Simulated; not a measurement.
# A sum rule for SiC

Moissanite 3C (SiC) in the cubic space group F4̄3m, a = 4.358 Å. The run used PBEsol, from independent transitions between the bands, on a mesh of 12 × 12 × 12 k-points, with Gaussian lines of 0.17 eV full width.

All transitions between bands add to the electrons' share of the dielectric constant, ε∞, each weighted by the inverse of its energy.

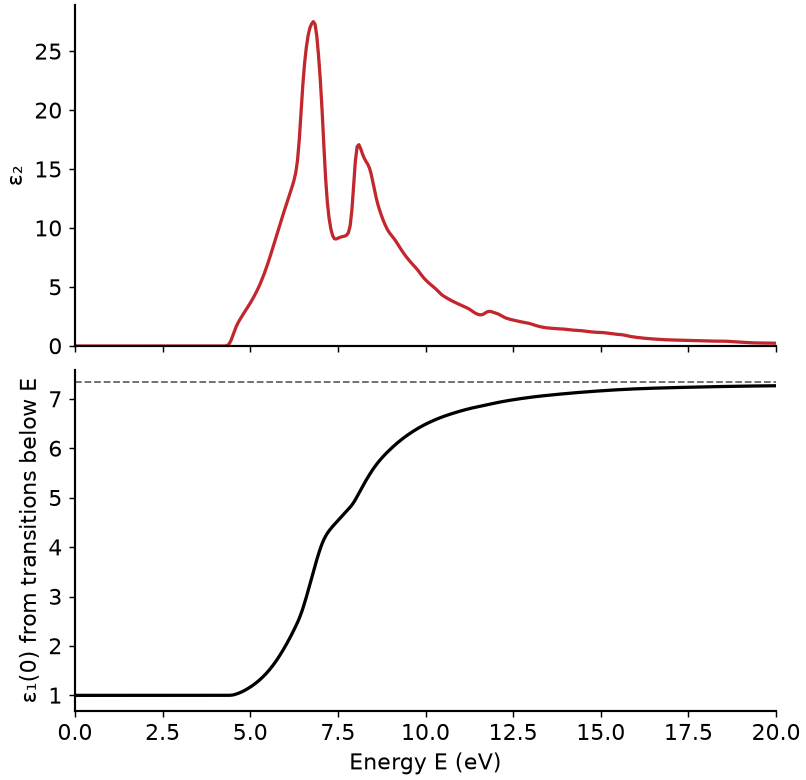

The lower curve adds up the transitions by ε₁(0) = 1 + (2/π) ∫ ε₂(E)/E dE, from zero to the energy on the axis. The dashed line marks where the run's own curve of ε₁ starts, 7.35. Half of what exceeds 1 is reached at 7.1 eV; transitions above 10 eV add 0.86. The integral ends at 7.27, so a small part comes from transitions beyond the plot. Weighted with E instead of 1/E, the same integral counts electrons: up to 20 eV it comes to 6.2 electrons for each SiC.

Local fields, left out here, as a rule lower ε∞. Excitons are missing, so measured absorption is stronger near its onset. PBEsol as a rule gives too small a gap, and with it too large a dielectric constant.

Unless a measurement is named, the values are calculated.

Run time: 3.1 s on 4 threads of Arm Neoverse V2, shared host (SCF and optical response, PBEsol, SiC, 2 atoms, k-mesh 9×9×9, cutoff 420 eV, dense mesh 12×12×12).
